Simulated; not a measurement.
**ClH₃SiZn: one molecule under many settings**

Aim: run ClH₃SiZn under a spread of inputs, and see what each costs and gives.

Program: an electronic-structure code, Gaussian basis. Level of theory: the settings change from run to run. These are calculated values, not measurements.

### 1 The geometry

The geometry comes from an earlier relaxation with PBE0-D4 in a triple-zeta def2 set; it is a stationary point.

SMILES `[SiH3][Zn][Cl]`, 6 atoms, charge 0, spin multiplicity 1.

Atoms are counted from 1 here; the program's logs count them from 0.

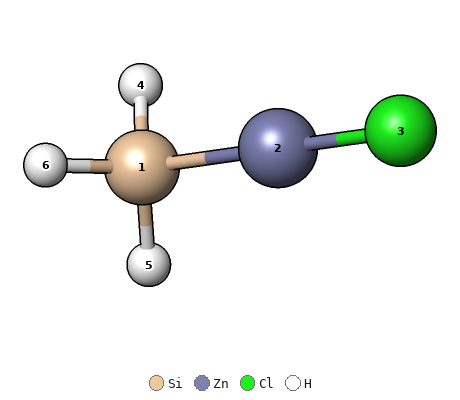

The geometry (silicon light orange, zinc blue, chlorine green, hydrogen white); atoms are numbered from 1 in the order of the file.

### 2 B2PLYP/cc-pVTZ-DK

Options: atoms shaken by 0.08 Å.

File in.yaml:

```yaml
crystal:
  periodic: [false, false, false]
  atoms:
    - {symbol: Si, position_ang: [-0.543306, 0.403888, -0.464608]}
    - {symbol: Zn, position_ang: [1.138677, -0.615692, 0.675696]}
    - {symbol: Cl, position_ang: [2.819700, -1.696095, 1.558583]}
    - {symbol: H, position_ang: [-0.486392, 0.428584, -1.885355]}
    - {symbol: H, position_ang: [-2.011605, -0.171150, 0.069340]}
    - {symbol: H, position_ang: [-0.731657, 1.717317, 0.021900]}
basis:
  gaussian: {orbitals: cc-pVTZ-DK}
hamiltonian: {xc: {name: B2PLYP}}
```

Launch:

```console
dft run in.yaml --threads 2 --pin off --events-out ev --progress --plain --max-ram 4352MiB
```

What it wrote:

```text
Functional definition: B2PLYP
  name "B2PLYP"
  cite "Grimme, J. Chem. Phys. 124, 034108 (2006) doi:10.1063/1.2148954"
  cite "Becke, Phys. Rev. A 38, 3098 (1988) doi:10.1103/PhysRevA.38.3098"
  cite "Lee, Yang & Parr, Phys. Rev. B 37, 785 (1988) doi:10.1103/PhysRevB.37.785"
  parameter a = 0.53
  parameter c = 0.27
  exchange = (1 - a)*b88_x + a*exact_x
  correlation = (1 - c)*lyp_c + c*(mp2_os + mp2_ss)
1136 factors; integrals over basis functions are off by at most 1.6e-3 eV
mean field evaluation 1: about -69352.1519 eV, gradient 2.7e1 eV
mean field evaluation 2: about -69352.1847 eV, gradient 2.7e1 eV
mean field evaluation 4: about -69353.6597 eV, gradient 4.4e0 eV
mean field evaluation 8: about -69353.7011 eV, gradient 5.9e-2 eV
mean field evaluation 16: about -69353.7011 eV, gradient 9.7e-6 eV
mean field -69353.70113981 eV, -2548.7015072608 hartree, gradient 9.6e-6 eV, S^2 0.000000; 0 other end points of the search recorded, 0 dependent functions left out
15 core orbitals not correlated, not the lowest: weight in the atoms' cores, before any rotation towards them, 1.000 or more for the frozen orbitals, at most 0.000 for the correlated occupied ones
reference -69353.70130798 eV, -2548.7015134411 hartree; 17, 17 occupied and 146, 146 virtual orbitals, 1136 factors
second order -38.70900331 eV of doubles, -0.00000000 eV of singles
Total energy: -69364.15273887 eV, -2549.0855964421 hartree
Relativity: scalar
```

Run time: 6 s. Hardware: 2 threads of Arm Neoverse V2, shared host; peak memory 0.4 GiB.

### 3 HSE06/STO-3G

This run has density fitting with def2-universal-jkfit, high accuracy.

File in.yaml:

```yaml
crystal:
  periodic: [false, false, false]
  atoms:
    - {symbol: Si, position_ang: [-0.659081, 0.402370, -0.393852]}
    - {symbol: Zn, position_ang: [1.132929, -0.707513, 0.644593]}
    - {symbol: Cl, position_ang: [2.746170, -1.708103, 1.580184]}
    - {symbol: H, position_ang: [-0.479822, 0.419711, -1.870622]}
    - {symbol: H, position_ang: [-1.945104, -0.279835, -0.087269]}
    - {symbol: H, position_ang: [-0.752992, 1.809269, 0.080765]}
basis:
  gaussian: {orbitals: STO-3G, fitting: {mean_field: def2-universal-jkfit}}
hamiltonian: {xc: {name: HSE06}}
accuracy: high
```

Launched as before.

What it wrote:

```text
Functional definition: HSE06
  name "HSE06"
  cite "Heyd, Scuseria & Ernzerhof, J. Chem. Phys. 118, 8207 (2003) doi:10.1063/1.1564060"
  cite "Krukau, Vydrov, Izmaylov & Scuseria, J. Chem. Phys. 125, 224106 (2006) doi:10.1063/1.2404663"
  cite "Heyd & Scuseria, J. Chem. Phys. 120, 7274 (2004) doi:10.1063/1.1668634"
  cite "Ernzerhof & Perdew, J. Chem. Phys. 109, 3313 (1998) doi:10.1063/1.476928"
  cite "Perdew, Burke & Ernzerhof, Phys. Rev. Lett. 77, 3865 (1996) doi:10.1103/PhysRevLett.77.3865"
  parent pbe
  parameter a = 0.25
  parameter omega = 0.11/bohr
  # The whole range is PBE's own exchange, as in plane waves. The composition of these papers is wPBEh.
  exchange = pbe_x - a*pbe_x_sr(omega) + a*exact_x_sr(omega)
  correlation = pbe_c
574 factors; integrals over basis functions are off by at most 1.6e-2 eV
574 factors; integrals over basis functions are off by at most 2.2e-10 eV
mean field evaluation 1: about -67126.4330 eV, gradient 2.7e2 eV
mean field evaluation 2: about -67719.9902 eV, gradient 8.3e1 eV
mean field evaluation 4: about -66968.4499 eV, gradient 2.2e2 eV
mean field evaluation 8: about -67776.0683 eV, gradient 1.8e2 eV
mean field evaluation 16: about -68062.4034 eV, gradient 9.7e-1 eV
mean field evaluation 32: about -68062.4835 eV, gradient 3.6e-8 eV
mean field evaluation 64: about -68062.4827 eV, gradient 1.8e-2 eV
mean field evaluation 96: about -68062.4742 eV, gradient 6.9e-1 eV
mean field -68062.48349365 eV, -2501.2501339832 hartree, gradient 2.2e-8 eV, S^2 0.000000; 6 other end points of the search recorded, 0 dependent functions left out
reference -68062.48349585 eV, -2501.2501340640 hartree; 32, 32 occupied and 7, 7 virtual orbitals, 574 factors
Total energy: -68062.48349585 eV, -2501.2501340640 hartree
```

Wall time 8.5 s (2 threads of Arm Neoverse V2, shared host); peak memory 0.38 GiB.

### 4 HF/def2-TZVP

This run has charge -1, multiplicity 2, density fitting with def2-universal-jkfit, a point charge of 2.00 e beside it, high accuracy.

Edit in.yaml of step 3 so:

```diff
@@ -10,4 +10,7 @@
 basis:
-  gaussian: {orbitals: STO-3G, fitting: {mean_field: def2-universal-jkfit}}
-hamiltonian: {xc: {name: HSE06}}
+  gaussian: {orbitals: def2-TZVP, fitting: {mean_field: def2-universal-jkfit}, point_charges: [{charge: 2.00, position_ang: [5.322, -0.090, 0.102]}]}
+total_charge: -1
+magnetization: {spin_polarized: true, initial_magnetization: 1}
+hamiltonian: {xc: {name: HF}}
 accuracy: high
+output: {forces: true}
```

Same command.

What it wrote:

```text
Functional definition: HF
  name "HF"
  cite "Fock, Z. Phys. 61, 126 (1930) doi:10.1007/BF01340294"
  parent pbe
  exchange = exact_x
  correlation = 0
574 factors; integrals over basis functions are off by at most 6.4e-1 eV
mean field evaluation 1: about -68798.3239 eV, gradient 1.5e1 eV
mean field evaluation 2: about -68800.0934 eV, gradient 1.0e1 eV
mean field evaluation 4: about -68800.4351 eV, gradient 1.2e0 eV
mean field evaluation 8: about -68800.4625 eV, gradient 1.8e-6 eV
mean field -68800.46253402 eV, -2528.3703634967 hartree, gradient 1.7e-8 eV, S^2 0.752599; 0 other end points of the search recorded, 0 dependent functions left out
the calculation of the forces begins
reference -68800.46253402 eV, -2528.3703634967 hartree; 33, 32 occupied and 107, 108 virtual orbitals, 574 factors
Total energy: -68800.46253402 eV, -2528.3703634967 hartree
Atom 0 at    -0.659081     0.402370    -0.393852 Å, force    -0.793105    -0.203543     0.048325 eV/Å
Atom 1 at     1.132929    -0.707513     0.644593 Å, force     2.178312     1.731063    -1.528066 eV/Å
Atom 2 at     2.746170    -1.708103     1.580184 Å, force     2.170213    -0.950523     0.894672 eV/Å
Atom 3 at    -0.479822     0.419711    -1.870622 Å, force     0.022907     0.088595     0.166291 eV/Å
Atom 4 at    -1.945104    -0.279835    -0.087269 Å, force    -0.001106     0.236849    -0.164788 eV/Å
Atom 5 at    -0.752992     1.809269     0.080765 Å, force     0.055968    -0.113891    -0.114674 eV/Å
Dipole moment:    -2.216021    -0.197398     0.174114 e Å
```

Run time: 2.2 s. Hardware: 2 threads of Arm Neoverse V2, shared host; peak memory 0.38 GiB.

Largest force 3.174 eV/Å, ⟨S²⟩ 0.753.

### 5 B3LYP5/ANO-RCC-VTZP

Options: relativity set to none.

Edit in.yaml of step 4 so:

```diff
@@ -10,7 +10,4 @@
 basis:
-  gaussian: {orbitals: def2-TZVP, fitting: {mean_field: def2-universal-jkfit}, point_charges: [{charge: 2.00, position_ang: [5.322, -0.090, 0.102]}]}
-total_charge: -1
-magnetization: {spin_polarized: true, initial_magnetization: 1}
-hamiltonian: {xc: {name: HF}}
-accuracy: high
+  gaussian: {orbitals: ANO-RCC-VTZP}
+hamiltonian: {xc: {name: B3LYP5}, pseudopotentials: {relativity: none}}
 output: {forces: true}
```

The command is unchanged.

What it wrote:

```text
Functional definition: B3LYP5
  name "B3LYP5"
  cite "Stephens, Devlin, Chabalowski & Frisch, J. Phys. Chem. 98, 11623 (1994) doi:10.1021/j100096a001"
  cite "Becke, Phys. Rev. A 38, 3098 (1988) doi:10.1103/PhysRevA.38.3098"
  cite "Lee, Yang & Parr, Phys. Rev. B 37, 785 (1988) doi:10.1103/PhysRevB.37.785"
  cite "Vosko, Wilk & Nusair, Can. J. Phys. 58, 1200 (1980) doi:10.1139/p80-159"
  parameter a0 = 0.2
  parameter ax = 0.72
  parameter ac = 0.81
  exchange = (1 - a0 - ax)*slater_x + ax*b88_x + a0*exact_x
  correlation = (1 - ac)*vwn5_c + ac*lyp_c
1468 factors; their error is unknown
mean field evaluation 1: about -68604.0710 eV, gradient 4.3e1 eV
mean field evaluation 2: about -68599.7057 eV, gradient 8.9e1 eV
mean field evaluation 4: about -68606.9653 eV, gradient 1.5e0 eV
mean field evaluation 8: about -68606.9695 eV, gradient 2.7e-2 eV
mean field evaluation 16: about -68607.1674 eV, gradient 3.4e-5 eV
mean field -68607.16741535 eV, -2521.2668989057 hartree, gradient 3.4e-5 eV, S^2 0.000000; 0 other end points of the search recorded, 0 dependent functions left out
the calculation of the forces begins
reference -68607.16768014 eV, -2521.2669086365 hartree; 32, 32 occupied and 137, 137 virtual orbitals, 1468 factors
WARN: the results are in doubt because the basis set is contracted for relativity, which is off
Total energy: -68607.16768014 eV, -2521.2669086365 hartree
Atom 0 at    -0.659081     0.402370    -0.393852 Å, force    -0.011113     0.008098    -0.006101 eV/Å
Atom 1 at     1.132929    -0.707513     0.644593 Å, force    -0.129618     0.081862    -0.074647 eV/Å
Atom 2 at     2.746170    -1.708103     1.580184 Å, force     0.096716    -0.059959     0.055873 eV/Å
Atom 3 at    -0.479822     0.419711    -1.870622 Å, force    -0.006422    -0.002114     0.051640 eV/Å
Atom 4 at    -1.945104    -0.279835    -0.087269 Å, force     0.044664     0.023049    -0.011722 eV/Å
Atom 5 at    -0.752992     1.809269     0.080765 Å, force     0.005773    -0.050937    -0.015043 eV/Å
Dipole moment:    -0.348845     0.216551    -0.202447 e Å
In doubt: the basis set is contracted for relativity, which is off
```

Run time: 9.5 s. Hardware: 2 threads of Arm Neoverse V2, shared host; peak memory 0.56 GiB.

Largest force 0.171 eV/Å, dipole 2.20 D. The log holds a warning on this run.

### 6 RPA/def2-SVP

Set apart from the defaults: charge +1, multiplicity 2, relativity set to none, the search for lower states set to off.

Edit in.yaml of step 5 so:

```diff
@@ -10,4 +10,7 @@
 basis:
-  gaussian: {orbitals: ANO-RCC-VTZP}
-hamiltonian: {xc: {name: B3LYP5}, pseudopotentials: {relativity: none}}
-output: {forces: true}
+  gaussian: {orbitals: def2-SVP}
+total_charge: 1
+magnetization: {spin_polarized: true, initial_magnetization: 1}
+hamiltonian: {xc: {name: HF}, pseudopotentials: {relativity: none}}
+correlation: {method: rpa}
+scf: {lower_state_search: off}
```

Same command.

What it wrote:

```text
Functional definition: HF
  name "HF"
  cite "Fock, Z. Phys. 61, 126 (1930) doi:10.1007/BF01340294"
  parent pbe
  exchange = exact_x
  correlation = 0
these checks for a lower state are left out or cut short: stability, starts, cluster_reference, orbital_swaps, neighbouring_geometries, increment
780 factors; integrals over basis functions are off by at most 1.2e-3 eV
mean field evaluation 1: about -68765.9201 eV, gradient 2.0e1 eV
mean field evaluation 2: about -68765.9558 eV, gradient 2.0e1 eV
mean field evaluation 4: about -68768.7364 eV, gradient 2.4e0 eV
mean field evaluation 8: about -68768.8189 eV, gradient 1.6e-1 eV
mean field evaluation 16: about -68768.8206 eV, gradient 2.9e-6 eV
mean field -68768.82056145 eV, -2527.2075424525 hartree, gradient 2.9e-6 eV, S^2 0.758752; 0 other end points of the search recorded, 0 dependent functions left out
15 core orbitals not correlated, not the lowest: weight in the atoms' cores, before any rotation towards them, 1.000 or more for the frozen orbitals, at most 0.000 for the correlated occupied ones
reference -68768.82056145 eV, -2527.2075424525 hartree; 17, 16 occupied and 50, 51 virtual orbitals, 780 factors
Total energy: -68786.20823825 eV, -2527.8465277892 hartree
Checks for a lower state left out: stability, starts, cluster_reference, orbital_swaps, neighbouring_geometries, increment
```

Wall time 0.8 s (2 threads of Arm Neoverse V2, shared host); peak memory 0.38 GiB.

⟨S²⟩ 0.759.

### 7 SVWN5/6-31G*

Options: charge -1, multiplicity 2.

Edit in.yaml of step 6 so:

```diff
@@ -10,7 +10,6 @@
 basis:
-  gaussian: {orbitals: def2-SVP}
-total_charge: 1
+  gaussian: {orbitals: "6-31G*"}
+total_charge: -1
 magnetization: {spin_polarized: true, initial_magnetization: 1}
-hamiltonian: {xc: {name: HF}, pseudopotentials: {relativity: none}}
-correlation: {method: rpa}
-scf: {lower_state_search: off}
+hamiltonian: {xc: {name: SVWN5}}
+output: {forces: true}
```

The command is unchanged.

What it wrote:

```text
Functional definition: SVWN5
  name "SVWN5"
  cite "Dirac, Proc. Camb. Phil. Soc. 26, 376 (1930) doi:10.1017/S0305004100016108"
  cite "Slater, Phys. Rev. 81, 385 (1951) doi:10.1103/PhysRev.81.385"
  cite "Vosko, Wilk & Nusair, Can. J. Phys. 58, 1200 (1980) doi:10.1139/p80-159"
  exchange = slater_x
  correlation = vwn5_c
951 factors; their error is unknown
mean field evaluation 1: about -68703.7335 eV, gradient 4.2e1 eV
mean field evaluation 2: about -68693.3638 eV, gradient 7.5e1 eV
mean field evaluation 4: about -68708.5165 eV, gradient 1.9e0 eV
mean field evaluation 8: about -68708.5381 eV, gradient 1.1e-1 eV
mean field evaluation 16: about -68708.4945 eV, gradient 5.4e-3 eV
mean field evaluation 32: about -68708.4945 eV, gradient 1.7e-3 eV
mean field evaluation 64: about -68708.3725 eV, gradient 5.2e-1 eV
mean field evaluation 96: about -68708.4945 eV, gradient 2.3e-2 eV
mean field -68708.49454245 eV, -2524.9906021446 hartree, gradient 2.4e-10 eV, S^2 0.751215; 6 other end points of the search recorded, 0 dependent functions left out
the calculation of the forces begins
reference -68708.49458193 eV, -2524.9906035957 hartree; 33, 32 occupied and 47, 48 virtual orbitals, 951 factors
Total energy: -68708.49458193 eV, -2524.9906035957 hartree
Atom 0 at    -0.659081     0.402370    -0.393852 Å, force     1.976243    -1.285318     1.138703 eV/Å
Atom 1 at     1.132929    -0.707513     0.644593 Å, force    -1.070804     0.482425    -0.562030 eV/Å
Atom 2 at     2.746170    -1.708103     1.580184 Å, force     0.199377    -0.137453     0.101328 eV/Å
Atom 3 at    -0.479822     0.419711    -1.870622 Å, force    -0.172886     0.332356    -0.522392 eV/Å
Atom 4 at    -1.945104    -0.279835    -0.087269 Å, force    -0.466885    -0.025163     0.071965 eV/Å
Atom 5 at    -0.752992     1.809269     0.080765 Å, force    -0.465045     0.633153    -0.227573 eV/Å
Dipole moment:    -0.061117     0.048334    -0.050604 e Å
```

It took 12 s on 2 threads of Arm Neoverse V2, shared host; peak memory 0.38 GiB.

Largest force 2.618 eV/Å, ⟨S²⟩ 0.751.

### 8 HSE06/aug-cc-pVTZ

Edit in.yaml of step 7 so:

```diff
@@ -10,6 +10,4 @@
 basis:
-  gaussian: {orbitals: "6-31G*"}
-total_charge: -1
-magnetization: {spin_polarized: true, initial_magnetization: 1}
-hamiltonian: {xc: {name: SVWN5}}
+  gaussian: {orbitals: aug-cc-pVTZ}
+hamiltonian: {xc: {name: HSE06}}
 output: {forces: true}
```

Launched as before.

What it wrote:

```text
Functional definition: HSE06
  name "HSE06"
  cite "Heyd, Scuseria & Ernzerhof, J. Chem. Phys. 118, 8207 (2003) doi:10.1063/1.1564060"
  cite "Krukau, Vydrov, Izmaylov & Scuseria, J. Chem. Phys. 125, 224106 (2006) doi:10.1063/1.2404663"
  cite "Heyd & Scuseria, J. Chem. Phys. 120, 7274 (2004) doi:10.1063/1.1668634"
  cite "Ernzerhof & Perdew, J. Chem. Phys. 109, 3313 (1998) doi:10.1063/1.476928"
  cite "Perdew, Burke & Ernzerhof, Phys. Rev. Lett. 77, 3865 (1996) doi:10.1103/PhysRevLett.77.3865"
  parent pbe
  parameter a = 0.25
  parameter omega = 0.11/bohr
  # The whole range is PBE's own exchange, as in plane waves. The composition of these papers is wPBEh.
  exchange = pbe_x - a*pbe_x_sr(omega) + a*exact_x_sr(omega)
  correlation = pbe_c
1614 factors; their error is unknown
95 factors; integrals over basis functions are off by at most 5.3e-6 eV
mean field evaluation 1: about -68855.1346 eV, gradient 4.0e1 eV
mean field evaluation 2: about -68851.4732 eV, gradient 8.2e1 eV
mean field evaluation 4: about -68857.8489 eV, gradient 1.5e0 eV
mean field evaluation 8: about -68857.8520 eV, gradient 3.1e-2 eV
mean field evaluation 16: about -68857.9943 eV, gradient 2.5e-5 eV
mean field -68857.99427108 eV, -2530.4846158373 hartree, gradient 2.5e-5 eV, S^2 0.000000; 0 other end points of the search recorded, 0 dependent functions left out
the calculation of the forces begins
reference -68857.99433263 eV, -2530.4846180991 hartree; 32, 32 occupied and 230, 230 virtual orbitals, 1614 factors
Total energy: -68857.99433263 eV, -2530.4846180991 hartree
Atom 0 at    -0.659081     0.402370    -0.393852 Å, force     0.030033    -0.017448     0.017692 eV/Å
Atom 1 at     1.132929    -0.707513     0.644593 Å, force     0.029384    -0.016614     0.017592 eV/Å
Atom 2 at     2.746170    -1.708103     1.580184 Å, force    -0.015190     0.009472    -0.009049 eV/Å
Atom 3 at    -0.479822     0.419711    -1.870622 Å, force     0.005057    -0.000141    -0.053306 eV/Å
Atom 4 at    -1.945104    -0.279835    -0.087269 Å, force    -0.047361    -0.024328     0.009216 eV/Å
Atom 5 at    -0.752992     1.809269     0.080765 Å, force    -0.001923     0.049059     0.017855 eV/Å
Dipole moment:    -0.343555     0.213257    -0.199380 e Å
```

It took 11 s on 2 threads of Arm Neoverse V2, shared host; peak memory 0.98 GiB.

Largest force 0.054 eV/Å, dipole 2.17 D.

### 9 r2SCAN0/def2-mTZVPP

Options: D3(BJ) with three-body dispersion.

Edit in.yaml of step 8 so:

```diff
@@ -10,4 +10,3 @@
 basis:
-  gaussian: {orbitals: aug-cc-pVTZ}
-hamiltonian: {xc: {name: HSE06}}
-output: {forces: true}
+  gaussian: {orbitals: def2-mTZVPP}
+hamiltonian: {xc: {name: r2SCAN0}, dispersion: d3bjatm}
```

Same command.

What it wrote:

```text
Functional definition: r2SCAN0
  name "r2SCAN0"
  cite "Bursch, Neugebauer, Ehlert & Grimme, J. Chem. Phys. 156, 134105 (2022) doi:10.1063/5.0086040"
  cite "Furness, Kaplan, Ning, Perdew & Sun, J. Phys. Chem. Lett. 11, 8208 (2020) doi:10.1021/acs.jpclett.0c02405"
  cite "Furness, Kaplan, Ning, Perdew & Sun, J. Phys. Chem. Lett. 11, 9248 (2020) doi:10.1021/acs.jpclett.0c03077"
  parent r2scan
  parameter a = 0.25
  parameter k0 = 0.174
  parameter k1 = 0.065
  parameter a1 = 4.9479
  exchange = (1 - a)*r2scan_x(k0 = k0, k1 = k1, a1 = a1) + a*exact_x
  correlation = r2scan_c
1004 factors; integrals over basis functions are off by at most 9.6e-4 eV
mean field evaluation 1: about -68866.1256 eV, gradient 3.1e1 eV
mean field evaluation 2: about -68864.7356 eV, gradient 5.6e1 eV
mean field evaluation 4: about -68867.7270 eV, gradient 8.9e-1 eV
mean field evaluation 8: about -68867.7679 eV, gradient 8.5e-2 eV
mean field evaluation 16: about -68867.7679 eV, gradient 1.3e-5 eV
mean field -68867.76791562 eV, -2530.8437906493 hartree, gradient 1.3e-5 eV, S^2 0.000000; 0 other end points of the search recorded, 0 dependent functions left out
reference -68867.76792579 eV, -2530.8437910231 hartree; 32, 32 occupied and 70, 70 virtual orbitals, 1004 factors
Total energy: -68867.80868776 eV, -2530.8452889980 hartree
```

Wall time 2.9 s (2 threads of Arm Neoverse V2, shared host); peak memory 0.38 GiB.

### 10 RPBE/cc-pVTZ-DK

Set apart from the defaults: unrestricted orbitals, D3(BJ) with three-body dispersion.

Edit in.yaml of step 9 so:

```diff
@@ -10,3 +10,4 @@
 basis:
-  gaussian: {orbitals: def2-mTZVPP}
-hamiltonian: {xc: {name: r2SCAN0}, dispersion: d3bjatm}
+  gaussian: {orbitals: cc-pVTZ-DK}
+magnetization: {spin_polarized: true, initial_magnetization: 0}
+hamiltonian: {xc: {name: RPBE}, dispersion: d3bjatm}
```

The command is unchanged.

What it wrote:

```text
Functional definition: RPBE
  name "RPBE"
  cite "Hammer, Hansen & Nørskov, Phys. Rev. B 59, 7413 (1999) doi:10.1103/PhysRevB.59.7413"
  cite "Perdew, Burke & Ernzerhof, Phys. Rev. Lett. 77, 3865 (1996) doi:10.1103/PhysRevLett.77.3865"
  parameter kappa = 0.804
  parameter beta = 0.06672455060314922
  exchange = rpbe_x(kappa = kappa, mu = beta*pi^2/3)
  correlation = pbe_c(beta = beta)
1247 factors; their error is unknown
mean field evaluation 1: about -69368.7626 eV, gradient 4.6e1 eV
mean field evaluation 2: about -69350.1222 eV, gradient 1.2e2 eV
mean field evaluation 4: about -69373.8704 eV, gradient 5.3e0 eV
mean field evaluation 8: about -69373.9875 eV, gradient 1.3e-1 eV
mean field evaluation 16: about -69373.9875 eV, gradient 1.7e-5 eV
mean field -69373.98749075 eV, -2549.4470169076 hartree, gradient 1.7e-5 eV, S^2 0.000000; 0 other end points of the search recorded, 0 dependent functions left out
reference -69373.98753588 eV, -2549.4470185658 hartree; 32, 32 occupied and 146, 146 virtual orbitals, 1247 factors
Total energy: -69374.93661105 eV, -2549.4818964352 hartree
Relativity: scalar
```

It took 3.8 s on 2 threads of Arm Neoverse V2, shared host; peak memory 0.38 GiB.

⟨S²⟩ 0.000.

### 11 The runs in one table

```tsv
level	charge	multiplicity	geometry	functions	energy (eV)	time
B2PLYP/cc-pVTZ-DK	0	1	shaken	178	-69364.153	6 s
HSE06/STO-3G	0	1	relaxed	39	-68062.483	8.5 s
HF/def2-TZVP	-1	2	relaxed, point charge	140	-68800.463	2.2 s
B3LYP5/ANO-RCC-VTZP	0	1	relaxed	169	-68607.168	9.5 s
RPA/def2-SVP	1	2	relaxed	82	-68786.208	0.8 s
SVWN5/6-31G*	-1	2	relaxed	80	-68708.495	12 s
HSE06/aug-cc-pVTZ	0	1	relaxed	262	-68857.994	11 s
r2SCAN0/def2-mTZVPP	0	1	relaxed	102	-68867.809	2.9 s
RPBE/cc-pVTZ-DK	0	1	relaxed	178	-69374.937	3.8 s
```

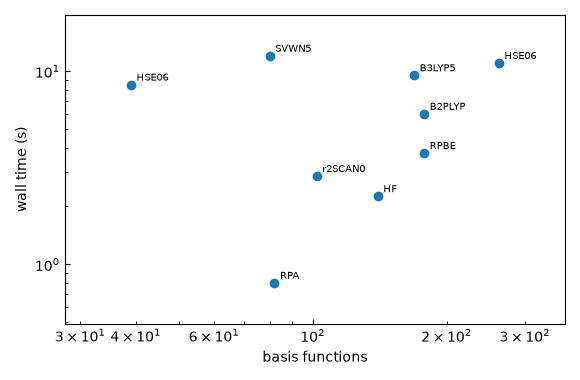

Wall time against the number of basis functions (shared host).

### 12 Summary of results

| quantity | value |
| --- | --- |
| runs | 9 |
| quickest | RPA/def2-SVP, 0.8 s |
| slowest | SVWN5/6-31G*, 12 s |
| spread of total energies, same state and geometry | 1312.5 eV |

In words: SVWN5/6-31G* took 15 times as long as RPA/def2-SVP. The jobs differ in tasks and options as well as level. The totals spread over 1312 eV; they can't be compared across methods or bases. Some of these runs are scalar-relativistic and others not, which shifts the totals of all-electron atoms past neon by eV; core potentials, where a basis has them, take the core out of the total altogether. At the PBE0-D4/def2-TZVP geometry and in the same state, runs without warnings or point charges leave forces up to 0.05 eV/Å (HSE06/aug-cc-pVTZ).
